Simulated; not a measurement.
# BGeN (singlet): PBE, BLYP, r2SCAN, B97M-V, PBE0, B3LYP, wB97M-V, B2PLYP over vertical spin and charge gaps, def2-QZVPP

How well do these functionals follow the top wave-function level for BGeN (singlet) over vertical spin and charge gaps?

Method: def2-QZVPP, all electrons in the functionals, frozen cores in the correlation of double hybrids and RPA; program: unnamed code, Gaussian basis.

To be run: PBE, BLYP, r2SCAN, B97M-V, PBE0, B3LYP, wB97M-V, B2PLYP, at charge 0, singlet; charge 0, triplet; charge 1, doublet.

6 further runs of the same task are left out: 6 set aside as unsound or not needed.

## (1) The system

The geometry is a PBE0/def2-TZVP stationary point (not a proven minimum). No spin-orbit coupling is included. The filled d shell of Ge may be among the frozen orbitals whatever the setting's name suggests; the logs give the count.

3 atoms, charge 0, spin multiplicity 1.

Atoms are counted from 1 here; the program's logs count them from 0.

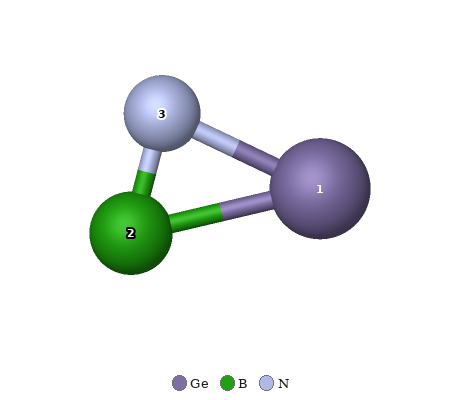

The structure; germanium purple, boron green, nitrogen light blue; atoms are numbered from 1 in the order of the file.

No dispersion term is added; B97M-V, wB97M-V hold VV10 nonlocal correlation. B3LYP takes the VWN-RPA correlation.

The geometry shown and the zero of energy belong to the point charge 0, singlet. The yardstick, RCCSD(T), and other wave-function levels (R restricted, U unrestricted, valence and pair active spaces) come from earlier runs.

## (2) PBE, charge 0, singlet

in.yaml reads:

```yaml
crystal:
  periodic: [false, false, false]
  atoms:
    - {symbol: Ge, position_ang: [0.000000, 0.003809, 0.464027]}
    - {symbol: B, position_ang: [0.000000, 0.718032, -1.451954]}
    - {symbol: N, position_ang: [0.000000, -0.573961, -1.285801]}
basis:
  gaussian: {orbitals: "def2-QZVPP.json"}
magnetization: {spin_polarized: true, initial_magnetization: 0}
hamiltonian: {xc: {name: PBE}}
output: {orbitals: {seedname: orbitals}}
```

The run is started by

```
$ dft run in.yaml --threads 1 --pin off --events-out ev --progress --plain --max-ram 2393MiB
```

Log:

```text
Functional definition: PBE
  name "PBE"
  cite "Perdew, Burke & Ernzerhof, Phys. Rev. Lett. 77, 3865 (1996) doi:10.1103/PhysRevLett.77.3865"
  parent pbe
  parameter kappa = 0.804
  parameter beta = 0.06672455060314922
  exchange = pbe_x(kappa = kappa, mu = beta*pi^2/3)
  correlation = pbe_c(beta = beta)
865 factors; their error is unknown
mean field evaluation 1: about -58658.0061 eV, gradient 6.1e1 eV
mean field evaluation 2: about -58519.7639 eV, gradient 1.3e2 eV
mean field evaluation 4: about -58668.1358 eV, gradient 2.4e1 eV
mean field evaluation 8: about -58673.2225 eV, gradient 4.1e-1 eV
mean field evaluation 16: about -58673.2137 eV, gradient 6.6e-4 eV
mean field evaluation 32: about -58673.2137 eV, gradient 1.7e-2 eV
mean field -58673.21372269 eV, -2156.2008341762 hartree, gradient 3.4e-6 eV, S^2 0.000000; 2 other end points of the search recorded, 0 dependent functions left out
reference -58673.21375466 eV, -2156.2008353512 hartree; 22, 22 occupied and 181, 181 virtual orbitals, 865 factors
Total energy: -58673.21375466 eV, -2156.2008353512 hartree
```

Wall time 13 s (1 thread of Arm Neoverse V1, shared host); peak memory 0.25 GiB.

From the report: ⟨S²⟩ of the determinant 0.000 (pure singlet: 0.00).

## (3) PBE, charge 0, triplet

in.yaml, as its differences from that of step 2:

```diff
@@ -8,3 +8,3 @@
   gaussian: {orbitals: "def2-QZVPP.json"}
-magnetization: {spin_polarized: true, initial_magnetization: 0}
+magnetization: {spin_polarized: true, initial_magnetization: 2}
 hamiltonian: {xc: {name: PBE}}
```

Launched as before.

Log:

```text
Functional definition: PBE
  name "PBE"
  cite "Perdew, Burke & Ernzerhof, Phys. Rev. Lett. 77, 3865 (1996) doi:10.1103/PhysRevLett.77.3865"
  parent pbe
  parameter kappa = 0.804
  parameter beta = 0.06672455060314922
  exchange = pbe_x(kappa = kappa, mu = beta*pi^2/3)
  correlation = pbe_c(beta = beta)
865 factors; their error is unknown
mean field evaluation 1: about -58653.4564 eV, gradient 6.5e1 eV
mean field evaluation 2: about -58466.9919 eV, gradient 1.5e2 eV
mean field evaluation 4: about -58664.6696 eV, gradient 2.9e1 eV
mean field evaluation 8: about -58672.0936 eV, gradient 4.3e-1 eV
mean field evaluation 16: about -58672.0852 eV, gradient 1.2e-3 eV
mean field evaluation 32: about -58671.0750 eV, gradient 2.5e-5 eV
mean field -58672.08524051 eV, -2156.1593632208 hartree, gradient 1.6e-5 eV, S^2 2.006657; 3 other end points of the search recorded, 0 dependent functions left out
reference -58672.08527729 eV, -2156.1593645727 hartree; 23, 21 occupied and 180, 182 virtual orbitals, 865 factors
Total energy: -58672.08527729 eV, -2156.1593645727 hartree
```

It took 16 s on 1 thread of Arm Neoverse V1, shared host; peak memory 0.4 GiB.

From the report: ⟨S²⟩ of the determinant 2.007 (pure triplet: 2.00).

From charge 0, singlet: +26.0 kcal/mol.

## (4) PBE, charge 1, doublet

in.yaml, as its differences from that of step 3:

```diff
@@ -8,3 +8,4 @@
   gaussian: {orbitals: "def2-QZVPP.json"}
-magnetization: {spin_polarized: true, initial_magnetization: 2}
+total_charge: 1
+magnetization: {spin_polarized: true, initial_magnetization: 1}
 hamiltonian: {xc: {name: PBE}}
```

The command is unchanged.

Log:

```text
Functional definition: PBE
  name "PBE"
  cite "Perdew, Burke & Ernzerhof, Phys. Rev. Lett. 77, 3865 (1996) doi:10.1103/PhysRevLett.77.3865"
  parent pbe
  parameter kappa = 0.804
  parameter beta = 0.06672455060314922
  exchange = pbe_x(kappa = kappa, mu = beta*pi^2/3)
  correlation = pbe_c(beta = beta)
865 factors; their error is unknown
mean field evaluation 1: about -58627.7510 eV, gradient 9.4e1 eV
mean field evaluation 2: about -58439.1540 eV, gradient 1.5e2 eV
mean field evaluation 4: about -58650.7631 eV, gradient 4.7e1 eV
mean field evaluation 8: about -58664.4600 eV, gradient 8.9e-1 eV
mean field evaluation 16: about -58664.4571 eV, gradient 1.9e-3 eV
mean field -58664.45710712 eV, -2155.8790344896 hartree, gradient 2.0e-5 eV, S^2 0.760936; 0 other end points of the search recorded, 0 dependent functions left out
reference -58664.45714396 eV, -2155.8790358433 hartree; 22, 21 occupied and 181, 182 virtual orbitals, 865 factors
Total energy: -58664.45714396 eV, -2155.8790358433 hartree
```

It took 7 s on 1 thread of Arm Neoverse V1, shared host; peak memory 0.25 GiB.

From the report: ⟨S²⟩ of the determinant 0.761 (pure doublet: 0.75).

From charge 0, singlet: +201.9 kcal/mol.

## (5) BLYP, charge 0, singlet

in.yaml, as its differences from that of step 4:

```diff
@@ -8,5 +8,3 @@
   gaussian: {orbitals: "def2-QZVPP.json"}
-total_charge: 1
-magnetization: {spin_polarized: true, initial_magnetization: 1}
-hamiltonian: {xc: {name: PBE}}
-output: {orbitals: {seedname: orbitals}}
+magnetization: {spin_polarized: true, initial_magnetization: 0}
+hamiltonian: {xc: {name: BLYP}}
```

Launched as before.

Log:

```text
Functional definition: BLYP
  name "BLYP"
  cite "Becke, Phys. Rev. A 38, 3098 (1988) doi:10.1103/PhysRevA.38.3098"
  cite "Lee, Yang & Parr, Phys. Rev. B 37, 785 (1988) doi:10.1103/PhysRevB.37.785"
  parameter beta = 0.0042
  parameter a = 0.04918
  parameter b = 0.132
  parameter c = 0.2533
  parameter d = 0.349
  exchange = b88_x(beta = beta)
  correlation = lyp_c(a = a, b = b, c = c, d = d)
865 factors; their error is unknown
mean field evaluation 1: about -58669.3098 eV, gradient 6.4e1 eV
mean field evaluation 2: about -58523.3339 eV, gradient 1.4e2 eV
mean field evaluation 4: about -58679.5344 eV, gradient 2.7e1 eV
mean field evaluation 8: about -58685.8868 eV, gradient 4.3e-1 eV
mean field evaluation 16: about -58685.8779 eV, gradient 7.3e-4 eV
mean field evaluation 32: about -58685.8779 eV, gradient 7.6e-3 eV
mean field -58685.87790979 eV, -2156.6662344680 hartree, gradient 7.1e-6 eV, S^2 0.000000; 2 other end points of the search recorded, 0 dependent functions left out
reference -58685.87816146 eV, -2156.6662437167 hartree; 22, 22 occupied and 181, 181 virtual orbitals, 865 factors
Total energy: -58685.87816146 eV, -2156.6662437167 hartree
```

Wall time 13 s (1 thread of Arm Neoverse V1, shared host); peak memory 0.25 GiB.

From the report: ⟨S²⟩ of the determinant 0.000 (pure singlet: 0.00).

## (6) BLYP, charge 0, triplet

in.yaml, as its differences from that of step 5:

```diff
@@ -8,3 +8,3 @@
   gaussian: {orbitals: "def2-QZVPP.json"}
-magnetization: {spin_polarized: true, initial_magnetization: 0}
+magnetization: {spin_polarized: true, initial_magnetization: 2}
 hamiltonian: {xc: {name: BLYP}}
```

Same command.

Log:

```text
Functional definition: BLYP
  name "BLYP"
  cite "Becke, Phys. Rev. A 38, 3098 (1988) doi:10.1103/PhysRevA.38.3098"
  cite "Lee, Yang & Parr, Phys. Rev. B 37, 785 (1988) doi:10.1103/PhysRevB.37.785"
  parameter beta = 0.0042
  parameter a = 0.04918
  parameter b = 0.132
  parameter c = 0.2533
  parameter d = 0.349
  exchange = b88_x(beta = beta)
  correlation = lyp_c(a = a, b = b, c = c, d = d)
865 factors; their error is unknown
mean field evaluation 1: about -58664.7559 eV, gradient 6.8e1 eV
mean field evaluation 2: about -58468.2681 eV, gradient 1.5e2 eV
mean field evaluation 4: about -58675.1472 eV, gradient 3.3e1 eV
mean field evaluation 8: about -58684.6015 eV, gradient 4.7e-1 eV
mean field evaluation 16: about -58684.5931 eV, gradient 1.4e-3 eV
mean field evaluation 32: about -58683.7147 eV, gradient 8.5e-1 eV
mean field -58684.59312400 eV, -2156.6190194610 hartree, gradient 2.0e-5 eV, S^2 2.004495; 3 other end points of the search recorded, 0 dependent functions left out
reference -58684.59338305 eV, -2156.6190289811 hartree; 23, 21 occupied and 180, 182 virtual orbitals, 865 factors
Total energy: -58684.59338305 eV, -2156.6190289811 hartree
```

Run time: 19 s. Hardware: 1 thread of Arm Neoverse V1, shared host; peak memory 0.4 GiB.

From the report: ⟨S²⟩ of the determinant 2.004 (pure triplet: 2.00).

From charge 0, singlet: +29.6 kcal/mol.

## (7) BLYP, charge 1, doublet

in.yaml, as its differences from that of step 6:

```diff
@@ -8,3 +8,4 @@
   gaussian: {orbitals: "def2-QZVPP.json"}
-magnetization: {spin_polarized: true, initial_magnetization: 2}
+total_charge: 1
+magnetization: {spin_polarized: true, initial_magnetization: 1}
 hamiltonian: {xc: {name: BLYP}}
```

Launched as before.

Log:

```text
Functional definition: BLYP
  name "BLYP"
  cite "Becke, Phys. Rev. A 38, 3098 (1988) doi:10.1103/PhysRevA.38.3098"
  cite "Lee, Yang & Parr, Phys. Rev. B 37, 785 (1988) doi:10.1103/PhysRevB.37.785"
  parameter beta = 0.0042
  parameter a = 0.04918
  parameter b = 0.132
  parameter c = 0.2533
  parameter d = 0.349
  exchange = b88_x(beta = beta)
  correlation = lyp_c(a = a, b = b, c = c, d = d)
865 factors; their error is unknown
mean field evaluation 1: about -58638.6303 eV, gradient 9.8e1 eV
mean field evaluation 2: about -58445.2013 eV, gradient 1.6e2 eV
mean field evaluation 4: about -58662.3629 eV, gradient 4.9e1 eV
mean field evaluation 8: about -58677.1789 eV, gradient 8.5e-1 eV
mean field evaluation 16: about -58677.1751 eV, gradient 2.1e-3 eV
mean field -58677.17510220 eV, -2156.3464121880 hartree, gradient 6.7e-5 eV, S^2 0.757799; 0 other end points of the search recorded, 0 dependent functions left out
reference -58677.17537495 eV, -2156.3464222116 hartree; 22, 21 occupied and 181, 182 virtual orbitals, 865 factors
Total energy: -58677.17537495 eV, -2156.3464222116 hartree
```

It took 9.5 s on 1 thread of Arm Neoverse V1, shared host; peak memory 0.39 GiB.

From the report: ⟨S²⟩ of the determinant 0.758 (pure doublet: 0.75).

From charge 0, singlet: +200.7 kcal/mol.

## (8) r2SCAN, charge 0, singlet

in.yaml, as its differences from that of step 7:

```diff
@@ -8,4 +8,3 @@
   gaussian: {orbitals: "def2-QZVPP.json"}
-total_charge: 1
-magnetization: {spin_polarized: true, initial_magnetization: 1}
-hamiltonian: {xc: {name: BLYP}}
+magnetization: {spin_polarized: true, initial_magnetization: 0}
+hamiltonian: {xc: {name: r2SCAN}}
```

Launched as before.

Log, shortened:

```text
Functional definition: r2SCAN
  name "r2SCAN"
  cite "Furness, Kaplan, Ning, Perdew & Sun, J. Phys. Chem. Lett. 11, 8208 (2020) doi:10.1021/acs.jpclett.0c02405"
  cite "Furness, Kaplan, Ning, Perdew & Sun, J. Phys. Chem. Lett. 11, 9248 (2020) doi:10.1021/acs.jpclett.0c03077"
  parent r2scan
[...]
865 factors; their error is unknown
[...]
mean field -58682.66379559 eV, -2156.5481179500 hartree, gradient 1.5e-5 eV, S^2 0.130625; 3 other end points of the search recorded, 0 dependent functions left out
reference -58682.66380944 eV, -2156.5481184588 hartree; 22, 22 occupied and 181, 181 virtual orbitals, 865 factors
Total energy: -58682.66380944 eV, -2156.5481184588 hartree
```

It took 49 s on 1 thread of Arm Neoverse V1, shared host; peak memory 0.51 GiB.

From the report: ⟨S²⟩ of the determinant 0.131 (pure singlet: 0.00).

## (9) r2SCAN, charge 0, triplet

in.yaml, as its differences from that of step 8:

```diff
@@ -8,3 +8,3 @@
   gaussian: {orbitals: "def2-QZVPP.json"}
-magnetization: {spin_polarized: true, initial_magnetization: 0}
+magnetization: {spin_polarized: true, initial_magnetization: 2}
 hamiltonian: {xc: {name: r2SCAN}}
```

Launched as before.

Log, shortened:

```text
Functional definition: r2SCAN
  name "r2SCAN"
  cite "Furness, Kaplan, Ning, Perdew & Sun, J. Phys. Chem. Lett. 11, 8208 (2020) doi:10.1021/acs.jpclett.0c02405"
  cite "Furness, Kaplan, Ning, Perdew & Sun, J. Phys. Chem. Lett. 11, 9248 (2020) doi:10.1021/acs.jpclett.0c03077"
  parent r2scan
[...]
865 factors; their error is unknown
[...]
mean field -58681.75679977 eV, -2156.5147864680 hartree, gradient 1.7e-5 eV, S^2 2.011834; 3 other end points of the search recorded, 0 dependent functions left out
reference -58681.75681530 eV, -2156.5147870391 hartree; 23, 21 occupied and 180, 182 virtual orbitals, 865 factors
Total energy: -58681.75681530 eV, -2156.5147870391 hartree
```

Wall time 34 s (1 thread of Arm Neoverse V1, shared host); peak memory 0.46 GiB.

From the report: ⟨S²⟩ of the determinant 2.012 (pure triplet: 2.00).

From charge 0, singlet: +20.9 kcal/mol.

## (10) r2SCAN, charge 1, doublet

in.yaml, as its differences from that of step 9:

```diff
@@ -8,3 +8,4 @@
   gaussian: {orbitals: "def2-QZVPP.json"}
-magnetization: {spin_polarized: true, initial_magnetization: 2}
+total_charge: 1
+magnetization: {spin_polarized: true, initial_magnetization: 1}
 hamiltonian: {xc: {name: r2SCAN}}
```

Launched as before.

Log:

```text
Functional definition: r2SCAN
  name "r2SCAN"
  cite "Furness, Kaplan, Ning, Perdew & Sun, J. Phys. Chem. Lett. 11, 8208 (2020) doi:10.1021/acs.jpclett.0c02405"
  cite "Furness, Kaplan, Ning, Perdew & Sun, J. Phys. Chem. Lett. 11, 9248 (2020) doi:10.1021/acs.jpclett.0c03077"
  parent r2scan
  parameter k0 = 0.174
  parameter k1 = 0.065
  parameter a1 = 4.9479
  exchange = r2scan_x(k0 = k0, k1 = k1, a1 = a1)
  correlation = r2scan_c
865 factors; their error is unknown
mean field evaluation 1: about -58642.0540 eV, gradient 8.7e1 eV
mean field evaluation 2: about -58478.7717 eV, gradient 1.5e2 eV
mean field evaluation 4: about -58664.9505 eV, gradient 3.8e1 eV
mean field evaluation 8: about -58673.9595 eV, gradient 1.0e0 eV
mean field evaluation 16: about -58673.9617 eV, gradient 3.3e-3 eV
mean field -58673.96174542 eV, -2156.2283235046 hartree, gradient 6.9e-5 eV, S^2 0.772834; 0 other end points of the search recorded, 0 dependent functions left out
reference -58673.96175906 eV, -2156.2283240059 hartree; 22, 21 occupied and 181, 182 virtual orbitals, 865 factors
Total energy: -58673.96175906 eV, -2156.2283240059 hartree
```

It took 15 s on 1 thread of Arm Neoverse V1, shared host; peak memory 0.28 GiB.

From the report: ⟨S²⟩ of the determinant 0.773 (pure doublet: 0.75).

From charge 0, singlet: +200.7 kcal/mol.

## (11) B97M-V, charge 0, singlet

in.yaml, as its differences from that of step 10:

```diff
@@ -8,4 +8,3 @@
   gaussian: {orbitals: "def2-QZVPP.json"}
-total_charge: 1
-magnetization: {spin_polarized: true, initial_magnetization: 1}
-hamiltonian: {xc: {name: r2SCAN}}
+magnetization: {spin_polarized: true, initial_magnetization: 0}
+hamiltonian: {xc: {name: B97M-V}}
```

The command is unchanged.

Log, shortened:

```text
Functional definition: B97M-V
  name "B97M-V"
  cite "Mardirossian & Head-Gordon, J. Chem. Phys. 142, 074111 (2015) doi:10.1063/1.4907719"
  cite "Becke, J. Chem. Phys. 107, 8554 (1997) doi:10.1063/1.475007"
  cite "Vydrov & Van Voorhis, J. Chem. Phys. 133, 244103 (2010) doi:10.1063/1.3521275"
  # Of w^i u^j: cxij and so on, Table III.
[...]
  gx(w, u) = cx00 + cx01*u + cx02*u^2 + (cx10 + cx11*u)*w
  gss(w, u) = css00 + css02*u^2 + css10*w + (css32*w^3 + css42*w^4)*u^2
  gos(w, u) = cos00 + cos01*u + cos03*u^3 + cos10*w + cos32*w^3*u^2
[...]
      + integral(e_c_pw_mod_opposite_spin*gos(b97_w_opposite, b97_u_opposite)) + vv10(b, c)
865 factors; their error is unknown
[...]
mean field -58673.65212222 eV, -2156.2169450617 hartree, gradient 1.9e-5 eV, S^2 0.000000; 1 other end points of the search recorded, 0 dependent functions left out
reference -58673.65216967 eV, -2156.2169468055 hartree; 22, 22 occupied and 181, 181 virtual orbitals, 865 factors
Total energy: -58673.65216967 eV, -2156.2169468055 hartree
```

It took 32 s on 1 thread of Arm Neoverse V1, shared host; peak memory 0.35 GiB.

From the report: ⟨S²⟩ of the determinant 0.000 (pure singlet: 0.00).

## (12) B97M-V, charge 0, triplet

in.yaml, as its differences from that of step 11:

```diff
@@ -8,3 +8,3 @@
   gaussian: {orbitals: "def2-QZVPP.json"}
-magnetization: {spin_polarized: true, initial_magnetization: 0}
+magnetization: {spin_polarized: true, initial_magnetization: 2}
 hamiltonian: {xc: {name: B97M-V}}
```

Launched as before.

Log, shortened:

```text
Functional definition: B97M-V
  name "B97M-V"
  cite "Mardirossian & Head-Gordon, J. Chem. Phys. 142, 074111 (2015) doi:10.1063/1.4907719"
  cite "Becke, J. Chem. Phys. 107, 8554 (1997) doi:10.1063/1.475007"
  cite "Vydrov & Van Voorhis, J. Chem. Phys. 133, 244103 (2010) doi:10.1063/1.3521275"
  # Of w^i u^j: cxij and so on, Table III.
[...]
  gx(w, u) = cx00 + cx01*u + cx02*u^2 + (cx10 + cx11*u)*w
  gss(w, u) = css00 + css02*u^2 + css10*w + (css32*w^3 + css42*w^4)*u^2
  gos(w, u) = cos00 + cos01*u + cos03*u^3 + cos10*w + cos32*w^3*u^2
[...]
      + integral(e_c_pw_mod_opposite_spin*gos(b97_w_opposite, b97_u_opposite)) + vv10(b, c)
865 factors; their error is unknown
[...]
mean field -58672.41325772 eV, -2156.1714176310 hartree, gradient 8.9e-5 eV, S^2 2.009884; 3 other end points of the search recorded, 0 dependent functions left out
reference -58672.41331047 eV, -2156.1714195698 hartree; 23, 21 occupied and 180, 182 virtual orbitals, 865 factors
Total energy: -58672.41331047 eV, -2156.1714195698 hartree
```

It took 50 s on 1 thread of Arm Neoverse V1, shared host; peak memory 0.52 GiB.

From the report: ⟨S²⟩ of the determinant 2.010 (pure triplet: 2.00).

From charge 0, singlet: +28.6 kcal/mol.

## (13) B97M-V, charge 1, doublet

in.yaml, as its differences from that of step 12:

```diff
@@ -8,3 +8,4 @@
   gaussian: {orbitals: "def2-QZVPP.json"}
-magnetization: {spin_polarized: true, initial_magnetization: 2}
+total_charge: 1
+magnetization: {spin_polarized: true, initial_magnetization: 1}
 hamiltonian: {xc: {name: B97M-V}}
```

The command is unchanged.

Log, shortened:

```text
Functional definition: B97M-V
  name "B97M-V"
  cite "Mardirossian & Head-Gordon, J. Chem. Phys. 142, 074111 (2015) doi:10.1063/1.4907719"
  cite "Becke, J. Chem. Phys. 107, 8554 (1997) doi:10.1063/1.475007"
  cite "Vydrov & Van Voorhis, J. Chem. Phys. 133, 244103 (2010) doi:10.1063/1.3521275"
  # Of w^i u^j: cxij and so on, Table III.
[...]
  gx(w, u) = cx00 + cx01*u + cx02*u^2 + (cx10 + cx11*u)*w
  gss(w, u) = css00 + css02*u^2 + css10*w + (css32*w^3 + css42*w^4)*u^2
  gos(w, u) = cos00 + cos01*u + cos03*u^3 + cos10*w + cos32*w^3*u^2
[...]
      + integral(e_c_pw_mod_opposite_spin*gos(b97_w_opposite, b97_u_opposite)) + vv10(b, c)
865 factors; their error is unknown
[...]
mean field -58664.84240465 eV, -2155.8931939126 hartree, gradient 5.7e-5 eV, S^2 0.762103; 0 other end points of the search recorded, 0 dependent functions left out
reference -58664.84245712 eV, -2155.8931958408 hartree; 22, 21 occupied and 181, 182 virtual orbitals, 865 factors
Total energy: -58664.84245712 eV, -2155.8931958408 hartree
```

It took 27 s on 1 thread of Arm Neoverse V1, shared host; peak memory 0.49 GiB.

From the report: ⟨S²⟩ of the determinant 0.762 (pure doublet: 0.75).

From charge 0, singlet: +203.2 kcal/mol.

## (14) PBE0, charge 0, singlet

in.yaml, as its differences from that of step 13:

```diff
@@ -8,4 +8,4 @@
   gaussian: {orbitals: "def2-QZVPP.json"}
-total_charge: 1
-magnetization: {spin_polarized: true, initial_magnetization: 1}
-hamiltonian: {xc: {name: B97M-V}}
+magnetization: {spin_polarized: true, initial_magnetization: 0}
+hamiltonian: {xc: {name: PBE0}}
+output: {orbitals: {seedname: orbitals}}
```

Launched as before.

Log:

```text
Functional definition: PBE0
  name "PBE0"
  cite "Adamo & Barone, J. Chem. Phys. 110, 6158 (1999) doi:10.1063/1.478522"
  cite "Perdew, Burke & Ernzerhof, Phys. Rev. Lett. 77, 3865 (1996) doi:10.1103/PhysRevLett.77.3865"
  parent pbe
  parameter a = 0.25
  parameter kappa = 0.804
  parameter beta = 0.06672455060314922
  exchange = (1 - a)*pbe_x(kappa = kappa, mu = beta*pi^2/3) + a*exact_x
  correlation = pbe_c(beta = beta)
912 factors; their error is unknown
mean field evaluation 1: about -58662.6737 eV, gradient 5.2e1 eV
mean field evaluation 2: about -58563.5484 eV, gradient 1.2e2 eV
mean field evaluation 4: about -58673.9091 eV, gradient 8.1e0 eV
mean field evaluation 8: about -58674.2307 eV, gradient 1.1e-1 eV
mean field evaluation 16: about -58674.3748 eV, gradient 3.3e-4 eV
mean field -58674.37478367 eV, -2156.2435023804 hartree, gradient 6.0e-6 eV, S^2 0.000000; 1 other end points of the search recorded, 0 dependent functions left out
reference -58674.37480800 eV, -2156.2435032744 hartree; 22, 22 occupied and 181, 181 virtual orbitals, 912 factors
Total energy: -58674.37480800 eV, -2156.2435032744 hartree
```

It took 25 s on 1 thread of Arm Neoverse V1, shared host; peak memory 0.67 GiB.

From the report: ⟨S²⟩ of the determinant 0.000 (pure singlet: 0.00).

(Continued in part 2 of 2.)
